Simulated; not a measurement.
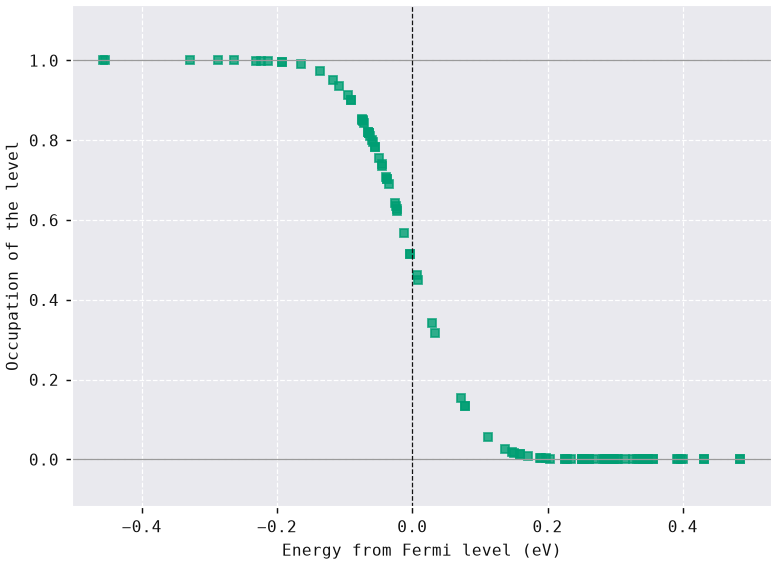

Occupations of the one-electron levels of the k mesh against their energy, from a run on DyZn, space group Pm-3m (No. 221), 2 atoms in the cell, with the program.

Name the smearing function and its width.

Answer. Gaussian smearing with a width of 0.1 eV. The occupations stay between 0 and 1 and die off fast, as an error function; the slope at the Fermi level is 1/(√π × width).

Timing: the run behind this (2 atoms in its input) took 37 s on one thread of Arm Neoverse V1. The host was shared, so the time is rough. The program was a development build.
